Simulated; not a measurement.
# AlC₂ (doublet): PBE, r2SCAN, PBE0, B3LYP over vertical spin and charge gaps and displaced geometries, cc-pVDZ, part 2 of 3

Gaussian basis; cc-pVDZ, all electrons in the functionals.

### Step 12. r2SCAN, displaced geometry v1

Input file in.yaml:

```yaml
crystal:
  periodic: [false, false, false]
  atoms:
    - {symbol: C, position_ang: [-0.015433, -0.009008, 1.941690]}
    - {symbol: Al, position_ang: [-0.016266, -0.025151, 0.010487]}
    - {symbol: C, position_ang: [0.031698, 0.034159, -1.952177]}
basis:
  gaussian: {orbitals: cc-pVDZ}
magnetization: {spin_polarized: true, initial_magnetization: 1}
hamiltonian: {xc: {name: r2SCAN}}
output: {forces: true}
```

Command:

```sh
$ dft run in.yaml --threads 1 --pin off --events-out ev --progress --plain --max-ram 2393MiB
```

The program printed:

```text
Functional definition: r2SCAN
  name "r2SCAN"
  cite "Furness, Kaplan, Ning, Perdew & Sun, J. Phys. Chem. Lett. 11, 8208 (2020) doi:10.1021/acs.jpclett.0c02405"
  cite "Furness, Kaplan, Ning, Perdew & Sun, J. Phys. Chem. Lett. 11, 9248 (2020) doi:10.1021/acs.jpclett.0c03077"
  parent r2scan
  parameter k0 = 0.174
  parameter k1 = 0.065
  parameter a1 = 4.9479
  exchange = r2scan_x(k0 = k0, k1 = k1, a1 = a1)
  correlation = r2scan_c
613 factors; their error is unknown
mean field evaluation 1: about -8652.5471 eV, gradient 2.4e1 eV
mean field evaluation 2: about -8596.8148 eV, gradient 6.6e1 eV
mean field evaluation 4: about -8652.4062 eV, gradient 2.3e1 eV
mean field evaluation 8: about -8657.2306 eV, gradient 7.3e-1 eV
mean field evaluation 16: about -8658.4047 eV, gradient 9.0e-1 eV
mean field evaluation 32: about -8658.4526 eV, gradient 1.8e-1 eV
mean field evaluation 64: about -8658.4231 eV, gradient 3.6e-3 eV
mean field evaluation 96: about -8658.4231 eV, gradient 9.7e-4 eV
mean field evaluation 128: about -8657.4261 eV, gradient 6.4e-2 eV
mean field evaluation 160: about -8657.4577 eV, gradient 9.1e-2 eV
mean field evaluation 192: about -8657.8634 eV, gradient 4.0e0 eV
mean field -8658.42768151 eV, -318.1913484026 hartree, gradient 7.7e-6 eV, S^2 2.630830; 17 other end points of the search recorded, 0 dependent functions left out
the calculation of the forces begins
reference -8658.42769384 eV, -318.1913488555 hartree; 13, 12 occupied and 33, 34 virtual orbitals, 613 factors
Total energy: -8658.42769384 eV, -318.1913488555 hartree
Atom 0 at    -0.015433    -0.009008     1.941690 Å, force    -0.001037    -0.001477     0.017156 eV/Å
Atom 1 at    -0.016266    -0.025151     0.010487 Å, force     0.009127     0.011804    -0.306112 eV/Å
Atom 2 at     0.031698     0.034159    -1.952177 Å, force    -0.008090    -0.010327     0.288956 eV/Å
Dipole moment:    -0.015455    -0.021809     0.281494 e Å
```

It took 15 s on 1 thread of AMD EPYC 9R45, shared host.

From the report: ⟨S²⟩ of the determinant 2.631 (pure doublet: 0.75). The determinant of r2SCAN (⟨S²⟩ 2.63) is far from a pure spin state, so its energy mixes those of several spin states; that is harmless only where they are near-degenerate.

From charge 0, doublet: 0.0 kcal/mol.

### Step 13. r2SCAN, displaced geometry v2

Input file in.yaml:

```yaml
crystal:
  periodic: [false, false, false]
  atoms:
    - {symbol: C, position_ang: [0.084376, 0.005225, 1.915048]}
    - {symbol: Al, position_ang: [-0.080498, 0.013599, 0.006591]}
    - {symbol: C, position_ang: [-0.003878, -0.018825, -1.921639]}
basis:
  gaussian: {orbitals: cc-pVDZ}
magnetization: {spin_polarized: true, initial_magnetization: 1}
hamiltonian: {xc: {name: r2SCAN}}
output: {forces: true}
```

The command is unchanged.

The program printed:

```text
Functional definition: r2SCAN
  name "r2SCAN"
  cite "Furness, Kaplan, Ning, Perdew & Sun, J. Phys. Chem. Lett. 11, 8208 (2020) doi:10.1021/acs.jpclett.0c02405"
  cite "Furness, Kaplan, Ning, Perdew & Sun, J. Phys. Chem. Lett. 11, 9248 (2020) doi:10.1021/acs.jpclett.0c03077"
  parent r2scan
  parameter k0 = 0.174
  parameter k1 = 0.065
  parameter a1 = 4.9479
  exchange = r2scan_x(k0 = k0, k1 = k1, a1 = a1)
  correlation = r2scan_c
613 factors; their error is unknown
mean field evaluation 1: about -8653.3827 eV, gradient 2.1e1 eV
mean field evaluation 2: about -8626.7455 eV, gradient 5.0e1 eV
mean field evaluation 4: about -8643.6117 eV, gradient 3.6e1 eV
mean field evaluation 8: about -8657.1812 eV, gradient 7.1e-1 eV
mean field evaluation 16: about -8658.3957 eV, gradient 1.1e0 eV
mean field evaluation 32: about -8658.4525 eV, gradient 1.7e-1 eV
mean field evaluation 64: about -8658.4252 eV, gradient 9.9e-3 eV
mean field evaluation 96: about -8658.4252 eV, gradient 1.9e-4 eV
mean field evaluation 128: about -8658.4252 eV, gradient 6.3e-5 eV
mean field evaluation 160: about -8657.7205 eV, gradient 3.0e-2 eV
mean field evaluation 192: about -8657.8572 eV, gradient 4.0e0 eV
mean field -8658.42750591 eV, -318.1913419491 hartree, gradient 1.0e-5 eV, S^2 2.623018; 17 other end points of the search recorded, 0 dependent functions left out
the calculation of the forces begins
reference -8658.42751827 eV, -318.1913424035 hartree; 13, 12 occupied and 33, 34 virtual orbitals, 613 factors
Total energy: -8658.42751827 eV, -318.1913424035 hartree
Atom 0 at     0.084376     0.005225     1.915048 Å, force     0.016131    -0.000367     0.231388 eV/Å
Atom 1 at    -0.080498     0.013599     0.006591 Å, force    -0.019092     0.002594    -0.060750 eV/Å
Atom 2 at    -0.003878    -0.018825    -1.921639 Å, force     0.002961    -0.002227    -0.170639 eV/Å
Dipole moment:    -0.055259     0.012202     0.287391 e Å
```

It took 15 s on 1 thread of AMD EPYC 9R45, shared host.

From the report: ⟨S²⟩ of the determinant 2.623 (pure doublet: 0.75). The determinant of r2SCAN (⟨S²⟩ 2.62) is far from a pure spin state, so its energy mixes those of several spin states; that is harmless only where they are near-degenerate.

From charge 0, doublet: 0.0 kcal/mol.

### Step 14. PBE0, charge 0, doublet

Input file in.yaml:

```yaml
crystal:
  periodic: [false, false, false]
  atoms:
    - {symbol: C, position_ang: [0.000000, 0.000000, 1.920050]}
    - {symbol: Al, position_ang: [0.000000, 0.000000, 0.000000]}
    - {symbol: C, position_ang: [0.000000, 0.000000, -1.920050]}
basis:
  gaussian: {orbitals: cc-pVDZ}
magnetization: {spin_polarized: true, initial_magnetization: 1}
hamiltonian: {xc: {name: PBE0}}
output: {forces: true, orbitals: {seedname: orbitals}}
```

The command is unchanged.

The program printed (excerpt; [...] marks lines left out):

```text
Functional definition: PBE0
  name "PBE0"
  cite "Adamo & Barone, J. Chem. Phys. 110, 6158 (1999) doi:10.1063/1.478522"
  cite "Perdew, Burke & Ernzerhof, Phys. Rev. Lett. 77, 3865 (1996) doi:10.1103/PhysRevLett.77.3865"
  parent pbe
[...]
448 factors; integrals over basis functions are off by at most 5.6e-4 eV
[...]
mean field -8654.40889567 eV, -318.0436607467 hartree, gradient 3.8e-5 eV, S^2 2.661809; 15 other end points of the search recorded, 0 dependent functions left out
[...]
WARN: the results are in doubt because the forces break the atoms' symmetry
Total energy: -8654.40892000 eV, -318.0436616408 hartree
Atom 0 at     0.000000     0.000000     1.920050 Å, force    -0.000000    -0.000000     0.319270 eV/Å
Atom 1 at     0.000000     0.000000     0.000000 Å, force     0.000000    -0.000000    -0.115901 eV/Å
Atom 2 at     0.000000     0.000000    -1.920050 Å, force    -0.000000     0.000000    -0.203369 eV/Å
Dipole moment:     0.000000     0.000000    -0.302611 e Å
In doubt: the forces break the atoms' symmetry
```

It took 6.5 s on 1 thread of AMD EPYC 9R45, shared host.

From the report: ⟨S²⟩ of the determinant 2.662 (pure doublet: 0.75). The determinant of PBE0 (⟨S²⟩ 2.66) is far from a pure spin state, so its energy mixes those of several spin states; that is harmless only where they are near-degenerate. Mind the lines of doubt at the end of the log.

Orbitals, density, ELF and potential are computed afterwards from the orbital file.

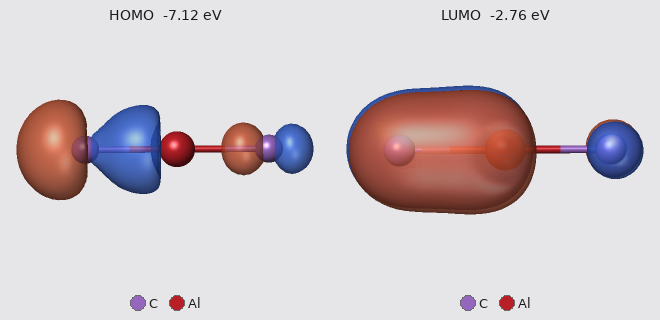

Frontier orbitals at PBE0/cc-pVDZ (alpha spin); each surface holds 70 % of the orbital's density, blue and red mark the sign.

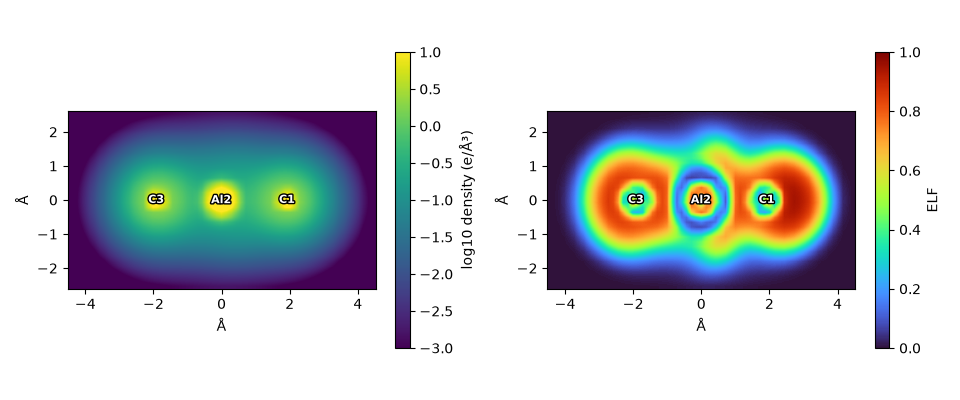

Density (left) and ELF (right) in a plane through or near 3 of the atoms.

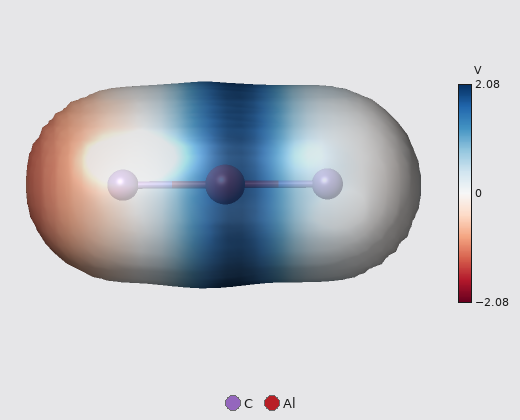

The potential that a unit positive charge feels on the 0.002 e/bohr³ surface, from -1.15 V near C1 to 2.08 V near Al2.

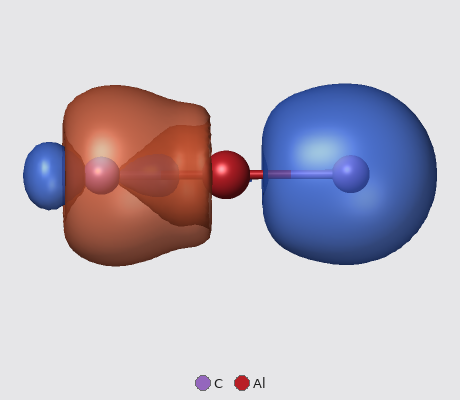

Spin density at ±0.04 e/Å³ (alpha excess blue, beta excess red).

### Step 15. PBE0, charge 0, quartet

Changes to in.yaml since step 14:

```diff
@@ -8,3 +8,3 @@
   gaussian: {orbitals: cc-pVDZ}
-magnetization: {spin_polarized: true, initial_magnetization: 1}
+magnetization: {spin_polarized: true, initial_magnetization: 3}
 hamiltonian: {xc: {name: PBE0}}
```

The command is unchanged.

The program printed (excerpt; [...] marks lines left out):

```text
Functional definition: PBE0
  name "PBE0"
  cite "Adamo & Barone, J. Chem. Phys. 110, 6158 (1999) doi:10.1063/1.478522"
  cite "Perdew, Burke & Ernzerhof, Phys. Rev. Lett. 77, 3865 (1996) doi:10.1103/PhysRevLett.77.3865"
  parent pbe
[...]
448 factors; integrals over basis functions are off by at most 5.6e-4 eV
[...]
mean field -8654.08439869 eV, -318.0317357029 hartree, gradient 3.4e-6 eV, S^2 4.709162; 13 other end points of the search recorded, 0 dependent functions left out
[...]
WARN: the results are in doubt because the forces break the atoms' symmetry
Total energy: -8654.08442290 eV, -318.0317365923 hartree
Atom 0 at     0.000000     0.000000     1.920050 Å, force    -0.000000    -0.000000     0.399038 eV/Å
Atom 1 at     0.000000     0.000000     0.000000 Å, force     0.000000    -0.000000     0.098772 eV/Å
Atom 2 at     0.000000     0.000000    -1.920050 Å, force    -0.000000     0.000000    -0.497810 eV/Å
Dipole moment:     0.000000     0.000000     0.192203 e Å
In doubt: the forces break the atoms' symmetry
```

Run time: 3.5 s. Hardware: 1 thread of AMD EPYC 9R45, shared host.

From the report: ⟨S²⟩ of the determinant 4.709 (pure quartet: 3.75). The determinant of PBE0 (⟨S²⟩ 4.71) is far from a pure spin state, so its energy mixes those of several spin states; that is harmless only where they are near-degenerate. Mind the lines of doubt at the end of the log.

From charge 0, doublet: +7.5 kcal/mol.

Orbitals, density, ELF and potential are computed afterwards from the orbital file.

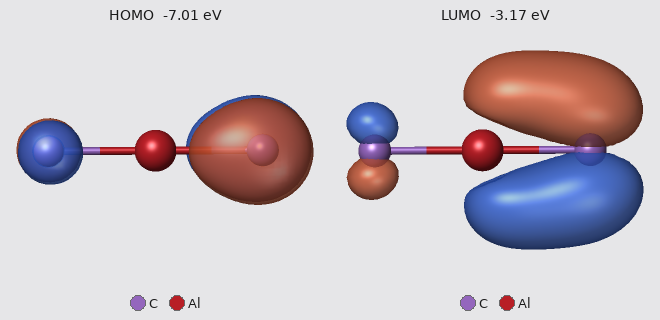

PBE0/cc-pVDZ orbitals (alpha spin) near the gap, drawn at the value that encloses 70 % of each; the two colours are the two signs.

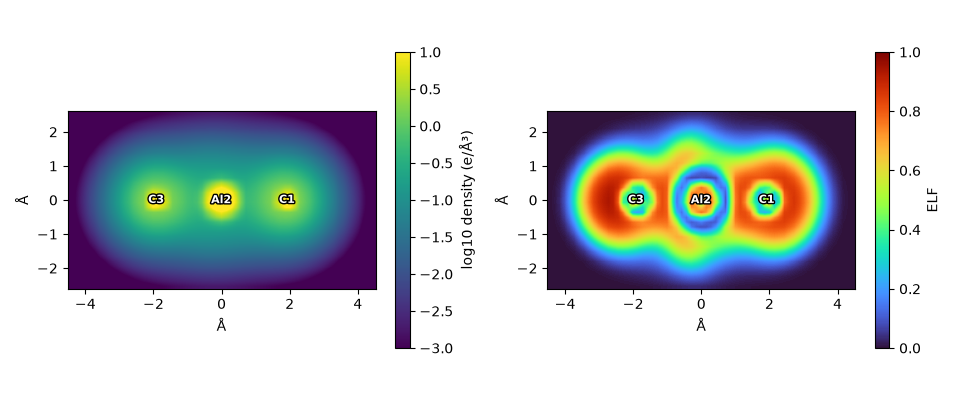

Density (left) and ELF (right) in a plane through or near 3 of the atoms.

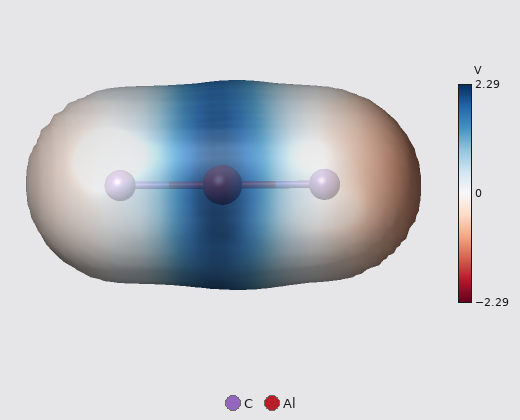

Electrostatic potential on the surface of density 0.002 e/bohr³; red is low, blue high. It runs from -0.98 V near C3 to 2.29 V near Al2.

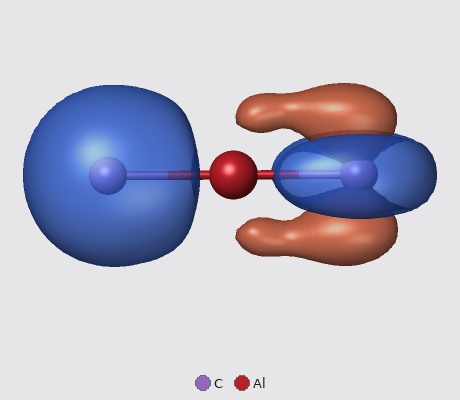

Spin density at ±0.04 e/Å³ (alpha excess blue, beta excess red).

### Step 16. PBE0, charge 1, singlet

Changes to in.yaml since step 15:

```diff
@@ -8,3 +8,4 @@
   gaussian: {orbitals: cc-pVDZ}
-magnetization: {spin_polarized: true, initial_magnetization: 3}
+total_charge: 1
+magnetization: {spin_polarized: true, initial_magnetization: 0}
 hamiltonian: {xc: {name: PBE0}}
```

Launched as before.

The program printed:

```text
Functional definition: PBE0
  name "PBE0"
  cite "Adamo & Barone, J. Chem. Phys. 110, 6158 (1999) doi:10.1063/1.478522"
  cite "Perdew, Burke & Ernzerhof, Phys. Rev. Lett. 77, 3865 (1996) doi:10.1103/PhysRevLett.77.3865"
  parent pbe
  parameter a = 0.25
  parameter kappa = 0.804
  parameter beta = 0.06672455060314922
  exchange = (1 - a)*pbe_x(kappa = kappa, mu = beta*pi^2/3) + a*exact_x
  correlation = pbe_c(beta = beta)
448 factors; integrals over basis functions are off by at most 5.6e-4 eV
mean field evaluation 1: about -8639.9685 eV, gradient 2.0e1 eV
mean field evaluation 2: about -8638.5058 eV, gradient 2.4e1 eV
mean field evaluation 4: about -8642.9317 eV, gradient 1.7e-1 eV
mean field evaluation 8: about -8642.9655 eV, gradient 1.2e-1 eV
mean field evaluation 16: about -8643.2066 eV, gradient 1.5e0 eV
mean field evaluation 32: about -8645.0756 eV, gradient 1.7e-5 eV
mean field evaluation 64: about -8645.8677 eV, gradient 3.2e-1 eV
mean field evaluation 96: about -8644.0690 eV, gradient 3.2e-1 eV
mean field evaluation 128: about -8644.2565 eV, gradient 1.5e-1 eV
mean field -8645.92166135 eV, -317.7317606383 hartree, gradient 5.4e-6 eV, S^2 2.847726; 10 other end points of the search recorded, 0 dependent functions left out
the calculation of the forces begins
reference -8645.92168785 eV, -317.7317616124 hartree; 12, 12 occupied and 34, 34 virtual orbitals, 448 factors
Total energy: -8645.92168785 eV, -317.7317616124 hartree
Atom 0 at     0.000000     0.000000     1.920050 Å, force    -0.000000    -0.000000    -0.791078 eV/Å
Atom 1 at     0.000000     0.000000     0.000000 Å, force     0.000000     0.000000    -0.000000 eV/Å
Atom 2 at     0.000000     0.000000    -1.920050 Å, force     0.000000     0.000000     0.791078 eV/Å
Dipole moment:     0.000000     0.000000    -0.000000 e Å
```

Wall time 4.4 s (1 thread of AMD EPYC 9R45, shared host).

From the report: ⟨S²⟩ of the determinant 2.848 (pure singlet: 0.00). The determinant of PBE0 (⟨S²⟩ 2.85) is far from a pure spin state, so its energy mixes those of several spin states; that is harmless only where they are near-degenerate.

From charge 0, doublet: +195.7 kcal/mol.

### Step 17. PBE0, charge 1, triplet

Changes to in.yaml since step 16:

```diff
@@ -9,3 +9,3 @@
 total_charge: 1
-magnetization: {spin_polarized: true, initial_magnetization: 0}
+magnetization: {spin_polarized: true, initial_magnetization: 2}
 hamiltonian: {xc: {name: PBE0}}
```

Same command.

The program printed (excerpt; [...] marks lines left out):

```text
Functional definition: PBE0
  name "PBE0"
  cite "Adamo & Barone, J. Chem. Phys. 110, 6158 (1999) doi:10.1063/1.478522"
  cite "Perdew, Burke & Ernzerhof, Phys. Rev. Lett. 77, 3865 (1996) doi:10.1103/PhysRevLett.77.3865"
  parent pbe
[...]
448 factors; integrals over basis functions are off by at most 5.6e-4 eV
[...]
mean field -8645.42506350 eV, -317.7135110042 hartree, gradient 1.0e-6 eV, S^2 3.572648; 17 other end points of the search recorded, 0 dependent functions left out
[...]
WARN: the results are in doubt because the forces break the atoms' symmetry
Total energy: -8645.42509024 eV, -317.7135119866 hartree
Atom 0 at     0.000000     0.000000     1.920050 Å, force    -0.000000     0.025183     1.163897 eV/Å
Atom 1 at     0.000000     0.000000     0.000000 Å, force     0.000000    -0.050366    -1.916478 eV/Å
Atom 2 at     0.000000     0.000000    -1.920050 Å, force    -0.000000     0.025183     0.752581 eV/Å
Dipole moment:     0.000000    -0.032010     0.018785 e Å
In doubt: the forces break the atoms' symmetry
```

It took 6 s on 1 thread of AMD EPYC 9R45, shared host.

From the report: ⟨S²⟩ of the determinant 3.573 (pure triplet: 2.00). The determinant of PBE0 (⟨S²⟩ 3.57) is far from a pure spin state, so its energy mixes those of several spin states; that is harmless only where they are near-degenerate. Mind the lines of doubt at the end of the log.

From charge 0, doublet: +207.2 kcal/mol.

### Step 18. PBE0, displaced geometry v1

Input file in.yaml:

```yaml
crystal:
  periodic: [false, false, false]
  atoms:
    - {symbol: C, position_ang: [-0.015433, -0.009008, 1.941690]}
    - {symbol: Al, position_ang: [-0.016266, -0.025151, 0.010487]}
    - {symbol: C, position_ang: [0.031698, 0.034159, -1.952177]}
basis:
  gaussian: {orbitals: cc-pVDZ}
magnetization: {spin_polarized: true, initial_magnetization: 1}
hamiltonian: {xc: {name: PBE0}}
output: {forces: true, orbitals: {seedname: orbitals}}
```

Same command.

The program printed:

```text
Functional definition: PBE0
  name "PBE0"
  cite "Adamo & Barone, J. Chem. Phys. 110, 6158 (1999) doi:10.1063/1.478522"
  cite "Perdew, Burke & Ernzerhof, Phys. Rev. Lett. 77, 3865 (1996) doi:10.1103/PhysRevLett.77.3865"
  parent pbe
  parameter a = 0.25
  parameter kappa = 0.804
  parameter beta = 0.06672455060314922
  exchange = (1 - a)*pbe_x(kappa = kappa, mu = beta*pi^2/3) + a*exact_x
  correlation = pbe_c(beta = beta)
448 factors; integrals over basis functions are off by at most 5.6e-4 eV
mean field evaluation 1: about -8649.7172 eV, gradient 1.9e1 eV
mean field evaluation 2: about -8611.0615 eV, gradient 6.0e1 eV
mean field evaluation 4: about -8652.2774 eV, gradient 2.1e0 eV
mean field evaluation 8: about -8652.2418 eV, gradient 4.4e0 eV
mean field evaluation 16: about -8654.0370 eV, gradient 2.6e0 eV
mean field evaluation 32: about -8654.3464 eV, gradient 6.8e-1 eV
mean field evaluation 64: about -8654.4070 eV, gradient 4.3e-3 eV
mean field evaluation 96: about -8652.3200 eV, gradient 8.2e0 eV
mean field evaluation 128: about -8653.7319 eV, gradient 2.0e-1 eV
mean field evaluation 160: about -8653.6039 eV, gradient 2.4e-1 eV
mean field evaluation 192: about -8653.7419 eV, gradient 2.6e-1 eV
mean field -8654.41017834 eV, -318.0437078842 hartree, gradient 2.1e-5 eV, S^2 2.670280; 16 other end points of the search recorded, 0 dependent functions left out
the calculation of the forces begins
reference -8654.41020247 eV, -318.0437087708 hartree; 13, 12 occupied and 33, 34 virtual orbitals, 448 factors
Total energy: -8654.41020247 eV, -318.0437087708 hartree
Atom 0 at    -0.015433    -0.009008     1.941690 Å, force    -0.002140    -0.002881     0.057081 eV/Å
Atom 1 at    -0.016266    -0.025151     0.010487 Å, force     0.011517     0.015146    -0.353638 eV/Å
Atom 2 at     0.031698     0.034159    -1.952177 Å, force    -0.009377    -0.012265     0.296557 eV/Å
Dipole moment:    -0.015491    -0.021753     0.296090 e Å
```

It took 7.5 s on 1 thread of AMD EPYC 9R45, shared host.

From the report: ⟨S²⟩ of the determinant 2.670 (pure doublet: 0.75). The determinant of PBE0 (⟨S²⟩ 2.67) is far from a pure spin state, so its energy mixes those of several spin states; that is harmless only where they are near-degenerate.

From charge 0, doublet: 0.0 kcal/mol.

### Step 19. PBE0, displaced geometry v2

Input file in.yaml:

```yaml
crystal:
  periodic: [false, false, false]
  atoms:
    - {symbol: C, position_ang: [0.084376, 0.005225, 1.915048]}
    - {symbol: Al, position_ang: [-0.080498, 0.013599, 0.006591]}
    - {symbol: C, position_ang: [-0.003878, -0.018825, -1.921639]}
basis:
  gaussian: {orbitals: cc-pVDZ}
magnetization: {spin_polarized: true, initial_magnetization: 1}
hamiltonian: {xc: {name: PBE0}}
output: {forces: true, orbitals: {seedname: orbitals}}
```

Same command.

The program printed:

```text
Functional definition: PBE0
  name "PBE0"
  cite "Adamo & Barone, J. Chem. Phys. 110, 6158 (1999) doi:10.1063/1.478522"
  cite "Perdew, Burke & Ernzerhof, Phys. Rev. Lett. 77, 3865 (1996) doi:10.1103/PhysRevLett.77.3865"
  parent pbe
  parameter a = 0.25
  parameter kappa = 0.804
  parameter beta = 0.06672455060314922
  exchange = (1 - a)*pbe_x(kappa = kappa, mu = beta*pi^2/3) + a*exact_x
  correlation = pbe_c(beta = beta)
448 factors; integrals over basis functions are off by at most 5.6e-4 eV
mean field evaluation 1: about -8650.2635 eV, gradient 1.7e1 eV
mean field evaluation 2: about -8643.4042 eV, gradient 3.1e1 eV
mean field evaluation 4: about -8651.5566 eV, gradient 1.0e1 eV
mean field evaluation 8: about -8651.5882 eV, gradient 1.0e1 eV
mean field evaluation 16: about -8653.4878 eV, gradient 3.3e0 eV
mean field evaluation 32: about -8654.1401 eV, gradient 4.4e0 eV
mean field evaluation 64: about -8654.4072 eV, gradient 4.3e-2 eV
mean field evaluation 96: about -8654.0554 eV, gradient 2.3e0 eV
mean field evaluation 128: about -8654.4073 eV, gradient 2.6e-3 eV
mean field evaluation 160: about -8653.6007 eV, gradient 1.1e-1 eV
mean field evaluation 192: about -8653.6036 eV, gradient 5.4e-3 eV
mean field evaluation 224: about -8654.3838 eV, gradient 1.4e0 eV
mean field evaluation 256: about -8654.4090 eV, gradient 1.5e-5 eV
mean field -8654.40898296 eV, -318.0436639546 hartree, gradient 1.5e-5 eV, S^2 2.662758; 18 other end points of the search recorded, 0 dependent functions left out
the calculation of the forces begins
reference -8654.40900673 eV, -318.0436648281 hartree; 13, 12 occupied and 33, 34 virtual orbitals, 448 factors
Total energy: -8654.40900673 eV, -318.0436648281 hartree
Atom 0 at     0.084376     0.005225     1.915048 Å, force     0.012965     0.000554     0.269716 eV/Å
Atom 1 at    -0.080498     0.013599     0.006591 Å, force    -0.009231     0.000475    -0.106211 eV/Å
Atom 2 at    -0.003878    -0.018825    -1.921639 Å, force    -0.003734    -0.001030    -0.163505 eV/Å
Dipole moment:    -0.054048     0.012162     0.303479 e Å
```

It took 10 s on 1 thread of AMD EPYC 9R45, shared host.

From the report: ⟨S²⟩ of the determinant 2.663 (pure doublet: 0.75). The determinant of PBE0 (⟨S²⟩ 2.66) is far from a pure spin state, so its energy mixes those of several spin states; that is harmless only where they are near-degenerate.

From charge 0, doublet: 0.0 kcal/mol.

### Step 20. B3LYP, charge 0, doublet

Input file in.yaml:

```yaml
crystal:
  periodic: [false, false, false]
  atoms:
    - {symbol: C, position_ang: [0.000000, 0.000000, 1.920050]}
    - {symbol: Al, position_ang: [0.000000, 0.000000, 0.000000]}
    - {symbol: C, position_ang: [0.000000, 0.000000, -1.920050]}
basis:
  gaussian: {orbitals: cc-pVDZ}
magnetization: {spin_polarized: true, initial_magnetization: 1}
hamiltonian: {xc: {name: B3LYP}}
```

Same command.

The program printed (excerpt; [...] marks lines left out):

```text
Functional definition: B3LYP
  name "B3LYP"
  cite "Stephens, Devlin, Chabalowski & Frisch, J. Phys. Chem. 98, 11623 (1994) doi:10.1021/j100096a001"
  cite "Becke, Phys. Rev. A 38, 3098 (1988) doi:10.1103/PhysRevA.38.3098"
  cite "Lee, Yang & Parr, Phys. Rev. B 37, 785 (1988) doi:10.1103/PhysRevB.37.785"
  cite "Vosko, Wilk & Nusair, Can. J. Phys. 58, 1200 (1980) doi:10.1139/p80-159"
[...]
448 factors; integrals over basis functions are off by at most 5.6e-4 eV
[...]
mean field -8660.66311963 eV, -318.2734992382 hartree, gradient 1.2e-5 eV, S^2 2.609507; 18 other end points of the search recorded, 0 dependent functions left out
reference -8660.66331376 eV, -318.2735063723 hartree; 13, 12 occupied and 33, 34 virtual orbitals, 448 factors
Total energy: -8660.66331376 eV, -318.2735063723 hartree
```

Run time: 7 s. Hardware: 1 thread of AMD EPYC 9R45, shared host.

From the report: ⟨S²⟩ of the determinant 2.610 (pure doublet: 0.75). The determinant of B3LYP (⟨S²⟩ 2.61) is far from a pure spin state, so its energy mixes those of several spin states; that is harmless only where they are near-degenerate.

(Part 2 of 3 ends here.)
